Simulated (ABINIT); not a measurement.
Related calculations, starting from LiCl (Fm-3m).

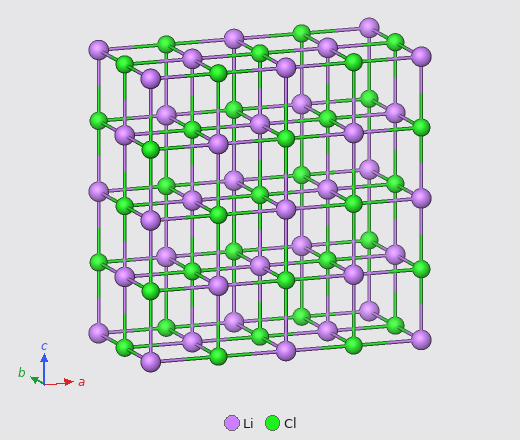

The structure (lithium purple, chlorine green). 2×1×2 conventional cells are drawn. Some periodic images of atoms are drawn too.

```xyz
2
Lattice="0.0000 2.5715 2.5715 2.5715 0.0000 2.5715 2.5715 2.5715 0.0000" Properties=species:S:1:pos:R:3 pbc="T T T"
Li    0.0000    0.0000    0.0000
Cl    2.5715    2.5715    2.5715
```

The cell and positions come from the Crystallography Open Database and are kept as given unless a step says otherwise.

G0W0 on PBE (6×6×6 mesh, Godby-Needs plasmon pole), bands and screening cutoff raised together. Program: ABINIT 10.8.3.

```tsv
run	1000 / bands	G0W0 gap (eV)
406 bands, screening to 359.2 eV	2.463	9.056
176 bands, screening to 203.5 eV	5.682	8.993
112 bands, screening to 149.7 eV	8.929	8.934
```

Fit the values against 1000 / bands by a straight line and predict the withheld run, 265 bands, screening to 269.4 eV (1000 / bands = 3.774). How good is the prediction?

Least squares: the means are x = 5.691 and y = 8.994 eV; Σ(x − x̄)(y − ȳ) = -0.3944 and Σ(x − x̄)² = 20.9, so the slope is -0.01887.

G0W0: 9.102 −0.01887 x eV, with an r.m.s. residual of 0.001 eV. It predicts 9.031 eV; the run gave 9.031 eV, a miss of +0.000 eV, 0 % of the range of the series. The prediction is good.

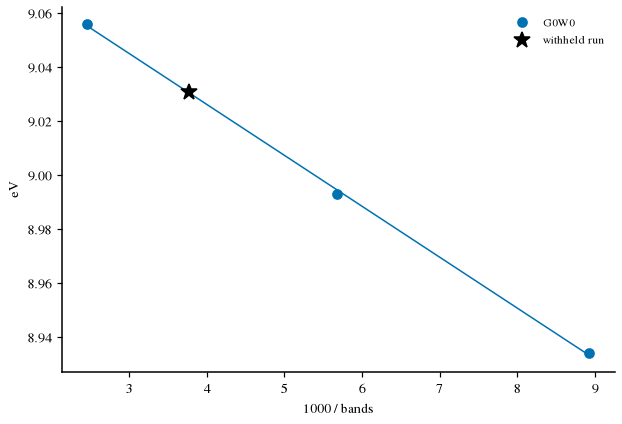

The fit and the withheld run.

The intercept estimates the gap at the basis limit on this mesh.

Limits: not at the basis limit.

Wall times in the study that this comes from, which may hold more runs than are used here (ABINIT, PBE, LiCl, 2 atoms, cutoff 33 Ha), all on 8 MPI ranks of Arm Neoverse N1, shared host:

| run | k-mesh | bands | screening cutoff | frequencies | wall time |
| --- | --- | --- | --- | --- | --- |
| SCF | 8×8×8 | – | – | – | 6.3 s |
| states at fixed density | 6×6×6 | 876 | – | – | 34 s |
| screening | 6×6×6 | 112 | 5.5 Ha | plasmon pole | 67 s |
| G0W0 self-energy | 6×6×6 | 112 | 5.5 Ha | plasmon pole | 14 s |
| screening | 6×6×6 | 176 | 7.5 Ha | plasmon pole | 2 min |
| G0W0 self-energy | 6×6×6 | 176 | 7.5 Ha | plasmon pole | 42 s |
| screening | 6×6×6 | 265 | 9.9 Ha | plasmon pole | 6.5 min |
| G0W0 self-energy | 6×6×6 | 265 | 9.9 Ha | plasmon pole | 2.2 min |
| screening | 6×6×6 | 406 | 13.2 Ha | plasmon pole | 22 min |
| G0W0 self-energy | 6×6×6 | 406 | 13.2 Ha | plasmon pole | 8.7 min |

Each time is that of one step. Some steps read the files of earlier runs, which need not all be listed here.

[Paths, hosts, dates, memory and timing lines, banners, echoed tables and standing remarks are left out of the program output.]

[Logs are printed without paths, hosts, clocks, repeated set-up lines and the standing remarks that a program may print on its own settings, such as how far it seeks lower states.]

[Runs of the session that timed out or met a known fault of the program may be left out.]

[Hosts, paths, dates, database ids (printed as entryN), source tags and the programs' standing remarks are cut or masked in the printed files.]

[G0W0 gaps are taken among the corrected bands and points alone; a level outside them can change the order at an edge.]

[Where the unnamed code stands beside ABINIT at settings called matched, ABINIT's density can come from a denser mesh and the files from another edition; pairs whose starting gaps differed by over 0.03 eV were left out, so agreement reads better than it is.]
